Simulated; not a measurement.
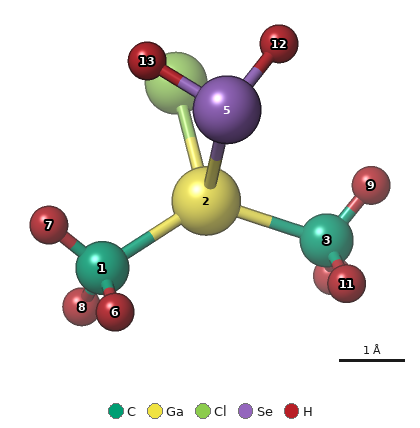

*The starting structure (ball-and-stick view, seen at a tilt; atoms are numbered from 1 in the order of the input). Sticks mark near contacts.*

## C2H8ClGaSe: molecular dynamics (part 1 of 3)

C2H8ClGaSe, computed with RKS revPBE-d3bjatm/6-31G*.

The geometry comes from this level: PBE0-D4/def2-TZVP. Figures and captions count atoms from 1; the log counts them from 0 in places.

What the program printed
```
Functional definition: revPBE
  name "revPBE"
  cite "Zhang & Yang, Phys. Rev. Lett. 80, 890 (1998) doi:10.1103/PhysRevLett.80.890"
  cite "Perdew, Burke & Ernzerhof, Phys. Rev. Lett. 77, 3865 (1996) doi:10.1103/PhysRevLett.77.3865"
  parameter kappa = 1.245
  parameter beta = 0.06672455060314922
  exchange = pbe_x(kappa = kappa, mu = beta*pi^2/3)
  correlation = pbe_c(beta = beta)
1685 factors; their error is unknown
mean field evaluation 1: about -132415.9406 eV, gradient 7.6e1 eV
mean field evaluation 2: about -132373.5836 eV, gradient 1.3e2 eV
mean field evaluation 4: about -132428.5482 eV, gradient 1.4e1 eV
mean field evaluation 8: about -132428.8137 eV, gradient 3.7e-1 eV
mean field evaluation 16: about -132428.7331 eV, gradient 1.7e-3 eV
mean field -132428.73314371 eV, -4866.6661796120 hartree, gradient 5.0e-5 eV, S^2 0.000000; 0 other end points of the search recorded, 0 dependent functions left out
the calculation of the forces begins
reference -132428.73320663 eV, -4866.6661819242 hartree; 51, 51 occupied and 84, 84 virtual orbitals, 1685 factors
md step     0: t =     0.00 fs  T =   461.5 K  F+E_penalty+E_count = -132429.48247379 eV  E_kin = 0.775560 eV  (30 SCF iters)
these checks for a lower state are left out or cut short: starts, cluster_reference, orbital_swaps, neighbouring_geometries, increment
1685 factors; their error is unknown
mean field -132428.42429737 eV, -4866.6548297184 hartree, gradient 6.7e-6 eV, S^2 0.000000; 0 other end points of the search recorded, 0 dependent functions left out
the calculation of the forces begins
reference -132428.42436023 eV, -4866.6548320285 hartree; 51, 51 occupied and 84, 84 virtual orbitals, 1685 factors
md step     1: t =     2.00 fs  T =   368.1 K  F+E_penalty+E_count = -132429.17471884 eV  E_kin = 0.618582 eV  (30 SCF iters, 3 dispersion substeps)
[... from here on the SCF iterations and repeated set-up lines of each step are left out, up to the last step ...]
md step     2: t =     4.00 fs  T =   319.2 K  F+E_penalty+E_count = -132429.21207538 eV  E_kin = 0.536383 eV  (29 SCF iters, 3 dispersion substeps)
md step     3: t =     6.00 fs  T =   310.7 K  F+E_penalty+E_count = -132429.17352600 eV  E_kin = 0.522097 eV  (29 SCF iters, 3 dispersion substeps)
md step     4: t =     8.00 fs  T =   266.4 K  F+E_penalty+E_count = -132429.14502106 eV  E_kin = 0.447668 eV  (28 SCF iters, 3 dispersion substeps)
md step     5: t =    10.00 fs  T =   308.5 K  F+E_penalty+E_count = -132429.25766163 eV  E_kin = 0.518453 eV  (27 SCF iters, 3 dispersion substeps)
md step     6: t =    12.00 fs  T =   298.9 K  F+E_penalty+E_count = -132429.23786332 eV  E_kin = 0.502343 eV  (29 SCF iters, 3 dispersion substeps)
md step     7: t =    14.00 fs  T =   289.2 K  F+E_penalty+E_count = -132429.31679815 eV  E_kin = 0.485889 eV  (29 SCF iters, 3 dispersion substeps)
md step     8: t =    16.00 fs  T =   227.5 K  F+E_penalty+E_count = -132429.13968448 eV  E_kin = 0.382227 eV  (29 SCF iters, 3 dispersion substeps)
md step     9: t =    18.00 fs  T =   241.6 K  F+E_penalty+E_count = -132429.14508849 eV  E_kin = 0.405919 eV  (30 SCF iters, 3 dispersion substeps)
md step    10: t =    20.00 fs  T =   359.2 K  F+E_penalty+E_count = -132429.29940250 eV  E_kin = 0.603568 eV  (28 SCF iters, 3 dispersion substeps)
md step    11: t =    22.00 fs  T =   304.4 K  F+E_penalty+E_count = -132429.14121774 eV  E_kin = 0.511516 eV  (29 SCF iters, 3 dispersion substeps)
md step    12: t =    24.00 fs  T =   289.0 K  F+E_penalty+E_count = -132429.17143456 eV  E_kin = 0.485657 eV  (29 SCF iters, 3 dispersion substeps)
md step    13: t =    26.00 fs  T =   275.3 K  F+E_penalty+E_count = -132429.13934610 eV  E_kin = 0.462568 eV  (30 SCF iters, 3 dispersion substeps)
md step    14: t =    28.00 fs  T =   291.5 K  F+E_penalty+E_count = -132429.10819760 eV  E_kin = 0.489839 eV  (31 SCF iters, 3 dispersion substeps)
md step    15: t =    30.00 fs  T =   326.8 K  F+E_penalty+E_count = -132429.16086104 eV  E_kin = 0.549070 eV  (29 SCF iters, 3 dispersion substeps)
md step    16: t =    32.00 fs  T =   336.9 K  F+E_penalty+E_count = -132429.15084441 eV  E_kin = 0.566164 eV  (29 SCF iters, 3 dispersion substeps)
md step    17: t =    34.00 fs  T =   374.4 K  F+E_penalty+E_count = -132429.24413892 eV  E_kin = 0.629064 eV  (29 SCF iters, 3 dispersion substeps)
md step    18: t =    36.00 fs  T =   287.7 K  F+E_penalty+E_count = -132429.11141997 eV  E_kin = 0.483419 eV  (30 SCF iters, 3 dispersion substeps)
md step    19: t =    38.00 fs  T =   250.7 K  F+E_penalty+E_count = -132429.01187296 eV  E_kin = 0.421306 eV  (29 SCF iters, 3 dispersion substeps)
md step    20: t =    40.00 fs  T =   328.6 K  F+E_penalty+E_count = -132429.16079533 eV  E_kin = 0.552118 eV  (30 SCF iters, 3 dispersion substeps)
md step    21: t =    42.00 fs  T =   316.1 K  F+E_penalty+E_count = -132429.11935448 eV  E_kin = 0.531190 eV  (28 SCF iters, 3 dispersion substeps)
md step    22: t =    44.00 fs  T =   322.4 K  F+E_penalty+E_count = -132429.05155382 eV  E_kin = 0.541672 eV  (29 SCF iters, 3 dispersion substeps)
md step    23: t =    46.00 fs  T =   357.3 K  F+E_penalty+E_count = -132429.12076114 eV  E_kin = 0.600426 eV  (28 SCF iters, 3 dispersion substeps)
md step    24: t =    48.00 fs  T =   283.5 K  F+E_penalty+E_count = -132428.94033424 eV  E_kin = 0.476459 eV  (30 SCF iters, 3 dispersion substeps)
md step    25: t =    50.00 fs  T =   219.0 K  F+E_penalty+E_count = -132428.86428285 eV  E_kin = 0.367972 eV  (28 SCF iters, 3 dispersion substeps)
md step    26: t =    52.00 fs  T =   229.7 K  F+E_penalty+E_count = -132428.88565419 eV  E_kin = 0.385946 eV  (30 SCF iters, 3 dispersion substeps)
md step    27: t =    54.00 fs  T =   284.2 K  F+E_penalty+E_count = -132428.99217499 eV  E_kin = 0.477639 eV  (30 SCF iters, 3 dispersion substeps)
md step    28: t =    56.00 fs  T =   341.4 K  F+E_penalty+E_count = -132429.07931346 eV  E_kin = 0.573738 eV  (30 SCF iters, 3 dispersion substeps)
md step    29: t =    58.00 fs  T =   317.7 K  F+E_penalty+E_count = -132429.02208214 eV  E_kin = 0.533776 eV  (30 SCF iters, 3 dispersion substeps)
these checks for a lower state are left out or cut short: starts, cluster_reference, orbital_swaps, neighbouring_geometries, increment
1685 factors; their error is unknown
mean field -132428.30765697 eV, -4866.6505432626 hartree, gradient 8.6e-6 eV, S^2 0.000000; 0 other end points of the search recorded, 0 dependent functions left out
the calculation of the forces begins
reference -132428.30771791 eV, -4866.6505455024 hartree; 51, 51 occupied and 84, 84 virtual orbitals, 1685 factors
1685 factors; their error is unknown
mean field evaluation 256: about -132381.1483 eV, gradient 1.2e2 eV
mean field -132428.30765697 eV, -4866.6505432626 hartree, gradient 9.5e-6 eV, S^2 0.000000; 1 other end points of the search recorded, 0 dependent functions left out
the calculation of the forces begins
reference -132428.30771791 eV, -4866.6505455024 hartree; 51, 51 occupied and 84, 84 virtual orbitals, 1685 factors
md step    30: t =    60.00 fs  T =   347.5 K  F+E_penalty+E_count = -132429.03297985 eV  E_kin = 0.583874 eV  (32 SCF iters, 3 dispersion substeps)
```

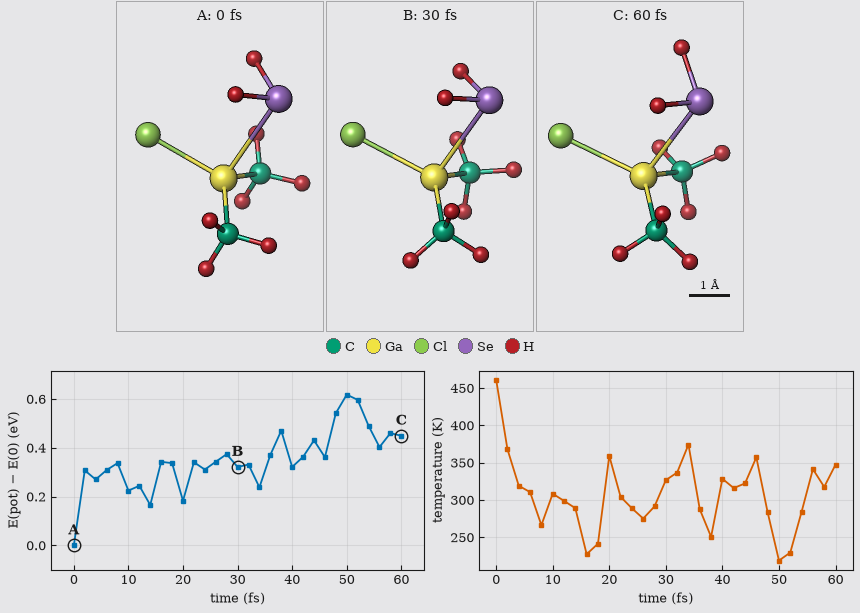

*Frames of the molecular dynamics (ball-and-stick, seen at an oblique angle) above the curves, on which the letters mark them.*

The trajectory kept here has 31 frames over 60 fs. The temperature starts at 462 K, ranges from 219 to 462 K and averages 308 K over the second half. The potential energy ends 0.449 eV above its first value. After an unweighted best fit of the last frame on the first, the root-mean-square displacement is 0.51 Å.

```
Total energy: -132429.03304080 eV, -4866.6772006268 hartree
Atom 0 at    -1.864999     0.352430     0.453755 Å, force    -0.918312    -0.069523     0.890752 eV/Å
Atom 1 at    -0.090921    -0.182702    -0.448753 Å, force    -0.490524     0.043562    -0.212500 eV/Å
Atom 2 at     1.039991    -1.738451     0.007980 Å, force     0.103253    -1.826137     0.067185 eV/Å
Atom 3 at     0.284365     0.579199    -2.624043 Å, force    -0.250990    -0.205573     0.891589 eV/Å
Atom 4 at     1.285866     1.651507     0.969134 Å, force    -0.680804     0.491756     0.327504 eV/Å
Atom 5 at    -2.255263    -0.311187     1.338337 Å, force     0.981359     0.817743    -1.371159 eV/Å
Atom 6 at    -1.936221     1.413832     0.812783 Å, force     0.545049    -0.435348     0.050174 eV/Å
Atom 7 at    -2.688690     0.365454    -0.286100 Å, force     0.165188    -0.418268    -0.245395 eV/Å
Atom 8 at     1.753880    -1.991455    -0.812685 Å, force    -0.288035     0.282420     0.190839 eV/Å
Atom 9 at     0.441137    -2.711739     0.179379 Å, force     0.488917     1.265656    -0.176862 eV/Å
Atom 10 at     1.659287    -1.597702     0.926151 Å, force    -0.345477     0.145871    -0.239272 eV/Å
Atom 11 at     2.443627     2.195500     0.266710 Å, force     0.649694    -0.000774    -0.421630 eV/Å
Atom 12 at     0.444847     2.663226     0.252934 Å, force     0.040683    -0.091386     0.248774 eV/Å
Dipole moment:     0.221464     0.281254     0.793370 e Å
```

Trajectory as extended XYZ (Å, eV, eV/Å), 31 frames, from step=0 to step=30
```
13
Properties=species:S:1:pos:R:3:forces:R:3 step=0 time_fs=0.0 energy=-132429.48247 temperature=461.5
C    -1.9330    0.4134    0.2645    0.0831  -0.0051  -0.0418
Ga   -0.1875   -0.2194   -0.3850   -0.0713  -0.1033   0.2654
C     0.8399   -1.8111    0.1440   -0.0251   0.0817  -0.0370
Cl    0.2670    0.4584   -2.4381    0.0883   0.1347  -0.4493
Se    1.4256    1.7266    0.8064   -0.0920  -0.1575   0.6403
H    -1.9997    0.3646    1.3535    0.0025  -0.0186   0.3819
H    -2.1212    1.4384   -0.0589   -0.0532   0.3574  -0.1148
H    -2.7250   -0.2159   -0.1496   -0.2538  -0.2269  -0.1564
H     1.8633   -1.7570   -0.2305    0.3541   0.0311  -0.1320
H     0.3760   -2.7026   -0.2857   -0.1745  -0.2901  -0.1603
H     0.8628   -1.9338    1.2290    0.0010  -0.0180   0.3819
H     2.4945    1.4486   -0.1606    0.2891  -0.0673  -0.3001
H     0.8581    2.7550   -0.0740   -0.1482   0.2820  -0.2777
13
Properties=species:S:1:pos:R:3:forces:R:3 step=1 time_fs=2.0 energy=-132429.17472 temperature=368.1
C    -1.9071    0.4128    0.2576   -0.7179  -1.6720  -0.1131
Ga   -0.1834   -0.2178   -0.3837    0.1202  -0.2251   0.2033
C     0.8391   -1.8233    0.1317    0.6220   0.4471   0.4763
Cl    0.2675    0.4587   -2.4456    0.0873   0.1149  -0.3419
Se    1.4195    1.7277    0.8091   -0.9425  -0.6707   2.6855
H    -2.0484    0.3513    1.3156    0.2843  -0.4266   1.4326
H    -2.0955    1.4263    0.0736   -0.3381   1.9866  -0.9675
H    -2.7488   -0.2033   -0.1399    0.3402   0.2845  -0.2403
H     1.8752   -1.7563   -0.2606   -0.2518  -0.1422   0.0095
H     0.3506   -2.7062   -0.2608   -0.2179  -0.5672  -0.4283
H     0.8912   -1.9583    1.2297   -0.0144   0.1540  -0.0691
H     2.4029    1.4423   -0.1365    1.7733  -0.5466  -1.6031
H     0.8905    2.7197   -0.0499   -0.7447   1.2631  -1.0440
13
Properties=species:S:1:pos:R:3:forces:R:3 step=2 time_fs=4.0 energy=-132429.21207 temperature=319.2
C    -1.8822    0.4066    0.2491   -2.0432   0.5004   0.9456
Ga   -0.1791   -0.2155   -0.3819    0.4435  -0.3592   0.0543
C     0.8427   -1.8343    0.1196    0.6176   0.2753   0.9569
Cl    0.2685    0.4603   -2.4537    0.0796   0.0849  -0.2415
Se    1.4129    1.7280    0.8127   -0.6569  -0.3020   1.7467
H    -2.0783    0.3120    1.3297    0.6330  -0.4810   0.4335
H    -2.0796    1.4993    0.1628    0.0833  -0.2928  -0.8015
H    -2.7586   -0.1819   -0.1443    0.5805   0.5306  -0.3610
H     1.8806   -1.7575   -0.2888   -0.5159  -0.2905   0.0672
H     0.3184   -2.7195   -0.2487    0.0414  -0.2876  -0.3880
H     0.9147   -1.9758    1.2384   -0.0393   0.2844  -0.6941
H     2.3843    1.4184   -0.1716    1.2771  -0.4354  -1.1219
H     0.8921    2.7427   -0.0682   -0.5006   0.7729  -0.5960
13
Properties=species:S:1:pos:R:3:forces:R:3 step=3 time_fs=6.0 energy=-132429.17353 temperature=310.7
C    -1.8646    0.4003    0.2450   -2.4070   2.1507   2.1895
Ga   -0.1751   -0.2135   -0.3805    0.7372  -0.4705  -0.1306
C     0.8471   -1.8436    0.1098    0.0772  -0.1753   0.7830
Cl    0.2699    0.4633   -2.4625    0.0673   0.0527  -0.1524
Se    1.4060    1.7278    0.8169    0.2688   0.2363  -0.5832
H    -2.0771    0.2478    1.3561    0.8119  -0.2265  -0.6393
H    -2.0600    1.5667    0.2145    0.3481  -1.9364  -0.6519
H    -2.7430   -0.1446   -0.1601    0.2224   0.3346  -0.5685
H     1.8714   -1.7712   -0.3146   -0.3406  -0.3075  -0.0172
H     0.2945   -2.7411   -0.2551    0.3994   0.2868  -0.1436
H     0.9382   -1.9829    1.2274   -0.0678   0.2628  -0.6980
H     2.4161    1.3724   -0.2440   -0.1704   0.0776   0.3320
H     0.8743    2.7951   -0.1072    0.0534  -0.2853   0.2802
13
Properties=species:S:1:pos:R:3:forces:R:3 step=4 time_fs=8.0 energy=-132429.14502 temperature=266.4
C    -1.8552    0.3979    0.2520   -1.8866   2.0746   2.3518
Ga   -0.1717   -0.2120   -0.3803    0.8598  -0.5786  -0.2616
C     0.8526   -1.8536    0.1018   -0.6487  -0.2899   0.2199
Cl    0.2709    0.4672   -2.4719    0.0574   0.0292  -0.0747
Se    1.3996    1.7275    0.8209    0.6799   0.5317  -1.7949
H    -2.0464    0.1735    1.3592    0.6488   0.0246  -0.8279
H    -2.0301    1.5562    0.2333    0.3227  -1.7301  -0.4389
H    -2.7214   -0.0962   -0.1919   -0.2219  -0.0166  -0.6831
H     1.8481   -1.7904   -0.3408    0.2639  -0.2187  -0.2584
H     0.2914   -2.7540   -0.2763    0.4878   0.5438   0.0549
H     0.9646   -1.9866    1.1965   -0.0702   0.1306  -0.1114
H     2.4331    1.3288   -0.2966   -0.8602   0.3892   1.0599
H     0.8553    2.8340   -0.1339    0.3674  -0.8897   0.7645
13
Properties=species:S:1:pos:R:3:forces:R:3 step=5 time_fs=10.0 energy=-132429.25766 temperature=308.5
C    -1.8521    0.4008    0.2717   -1.3155  -0.0999   0.9866
Ga   -0.1686   -0.2097   -0.3812    0.8091  -0.6865  -0.3175
C     0.8599   -1.8653    0.0955   -1.2797   0.2649  -0.0574
Cl    0.2719    0.4710   -2.4807    0.0513   0.0197  -0.0157
Se    1.3945    1.7278    0.8243    0.7218   0.5178  -1.8856
H    -1.9982    0.1091    1.3317    0.2186   0.0057   0.0078
H    -1.9943    1.4771    0.2354    0.0759   0.5872  -0.1770
H    -2.7153   -0.0439   -0.2391   -0.0461  -0.1493  -0.3883
H     1.8176   -1.8115   -0.3703    1.1395  -0.0822  -0.5804
H     0.3051   -2.7411   -0.2967    0.1284   0.1165   0.0253
H     0.9854   -1.9861    1.1698   -0.0072  -0.0224   0.4889
H     2.4133    1.3014   -0.3072   -0.9027   0.4667   1.1278
H     0.8456    2.8382   -0.1304    0.4065  -0.9383   0.7854
13
Properties=species:S:1:pos:R:3:forces:R:3 step=6 time_fs=12.0 energy=-132429.23786 temperature=298.9
C    -1.8546    0.4046    0.2970   -0.7254  -2.3991  -0.9074
Ga   -0.1652   -0.2079   -0.3827    0.6765  -0.7212  -0.3387
C     0.8663   -1.8760    0.0917   -0.2937   1.0119  -0.3553
Cl    0.2734    0.4738   -2.4894    0.0427   0.0136   0.0434
Se    1.3899    1.7289    0.8271    0.6117   0.1380  -1.0515
H    -1.9459    0.0569    1.3026   -0.2494  -0.2543   1.2323
H    -1.9574    1.4222    0.2393   -0.1252   3.1709   0.0326
H    -2.7075    0.0077   -0.2894    0.1890  -0.2330   0.0575
H     1.8244   -1.8335   -0.4210    0.5091  -0.0266  -0.1098
H     0.3194   -2.7228   -0.3109   -0.3375  -0.5103  -0.0845
H     1.0054   -1.9798    1.1664    0.0456  -0.1150   0.4095
H     2.3620    1.2810   -0.2827   -0.5202   0.3698   0.7301
H     0.8478    2.8073   -0.0955    0.1769  -0.4445   0.3420
13
Properties=species:S:1:pos:R:3:forces:R:3 step=7 time_fs=14.0 energy=-132429.31680 temperature=289.2
C    -1.8594    0.4037    0.3200   -0.5587  -0.1987  -1.3776
Ga   -0.1619   -0.2068   -0.3843    0.5843  -0.6897  -0.3362
C     0.8736   -1.8816    0.0886    0.8041   0.9627  -0.7362
Cl    0.2750    0.4757   -2.4978    0.0274   0.0041   0.1112
Se    1.3862    1.7304    0.8302    0.3824  -0.5017   0.6024
H    -1.9034    0.0038    1.3177   -0.4982  -0.0106   0.8937
H    -1.9313    1.4811    0.2438    0.0828   0.6956   0.4425
H    -2.6893    0.0474   -0.3309    0.1818  -0.2908   0.4092
H     1.8541   -1.8570   -0.4784   -0.6353   0.0131   0.6525
H     0.3212   -2.7262   -0.3239   -0.3041  -0.4126   0.1057
H     1.0356   -1.9748    1.1775    0.0022  -0.1462  -0.1721
H     2.2978    1.2655   -0.2379    0.2186   0.0796  -0.1063
H     0.8536    2.7635   -0.0439   -0.2871   0.4951  -0.4889
13
Properties=species:S:1:pos:R:3:forces:R:3 step=8 time_fs=16.0 energy=-132429.13968 temperature=227.5
C    -1.8646    0.4006    0.3399   -0.1020   1.5142  -0.6271
Ga   -0.1586   -0.2055   -0.3855    0.4914  -0.6266  -0.2986
C     0.8835   -1.8810    0.0843    0.6958   0.2577  -0.9931
Cl    0.2763    0.4774   -2.5079    0.0032  -0.0134   0.2025
Se    1.3837    1.7312    0.8346   -0.0892  -0.5985   1.9119
H    -1.8832   -0.0456    1.3593   -0.6008   0.5578  -0.2688
H    -1.9099    1.5587    0.2596    0.1187  -1.5892   0.7076
H    -2.6663    0.0759   -0.3491   -0.0974  -0.3752   0.4570
H     1.8636   -1.8791   -0.5125   -0.9459   0.0529   0.8489
H     0.3031   -2.7469   -0.3214    0.1588   0.2720   0.4567
H     1.0748   -1.9708    1.1789   -0.0802  -0.1340  -0.4759
H     2.2438    1.2455   -0.1988    0.9471  -0.2581  -1.0067
H     0.8426    2.7476   -0.0109   -0.4996   0.9404  -0.9143
13
Properties=species:S:1:pos:R:3:forces:R:3 step=9 time_fs=18.0 energy=-132429.14509 temperature=241.6
C    -1.8672    0.4003    0.3567    0.2024   1.5640  -0.2312
Ga   -0.1559   -0.2045   -0.3864    0.4369  -0.5880  -0.2741
C     0.8984   -1.8778    0.0758   -0.0679  -0.0677  -0.7929
Cl    0.2773    0.4796   -2.5203   -0.0263  -0.0363   0.3061
Se    1.3813    1.7312    0.8406   -0.3490   0.0170   1.3305
H    -1.8832   -0.0746    1.3829   -0.5977   0.7732  -0.7467
H    -1.8823    1.5756    0.3006    0.0037  -1.9524   0.6645
H    -2.6566    0.0906   -0.3505   -0.1927  -0.3285   0.4802
H     1.8511   -1.8972   -0.5195   -0.4716   0.0482   0.4594
H     0.2822   -2.7527   -0.2916    0.4156   0.5547   0.4621
H     1.1107   -1.9686    1.1622   -0.0927  -0.0720  -0.3068
H     2.2273    1.2148   -0.1977    0.8268  -0.1560  -0.9485
H     0.8058    2.7735   -0.0154   -0.0874   0.2439  -0.4027
13
Properties=species:S:1:pos:R:3:forces:R:3 step=10 time_fs=20.0 energy=-132429.29940 temperature=359.2
C    -1.8672    0.4077    0.3703    0.0690  -0.0237  -0.6478
Ga   -0.1538   -0.2034   -0.3876    0.4251  -0.5978  -0.2505
C     0.9179   -1.8755    0.0625   -0.9617   0.3767   0.2179
Cl    0.2768    0.4815   -2.5329   -0.0529  -0.0538   0.3950
Se    1.3777    1.7312    0.8475   -0.0087   0.3359  -0.2532
H    -1.9083   -0.0757    1.3722   -0.4732   0.4679  -0.3003
H    -1.8496    1.5173    0.3685   -0.1276  -0.3178   0.4206
H    -2.6680    0.0970   -0.3400    0.0643  -0.0921   0.6022
H     1.8358   -1.9147   -0.5083    0.5620  -0.0191  -0.3521
H     0.2768   -2.7294   -0.2358    0.1408   0.0456   0.0331
H     1.1371   -1.9723    1.1422   -0.0447   0.0810  -0.0903
H     2.2480    1.1852   -0.2378    0.0092   0.3528  -0.0040
H     0.7612    2.8088   -0.0356    0.3983  -0.5556   0.2295
```

Run time: the run behind this (13 atoms in its input) took 75 s of wall time on 4 threads of Arm Neoverse V1. Launch command: `dft run in.yaml --threads 4 --pin off --events-out ev --progress --plain --max-ram 11315MiB`. The host was shared, and the program was a development build.
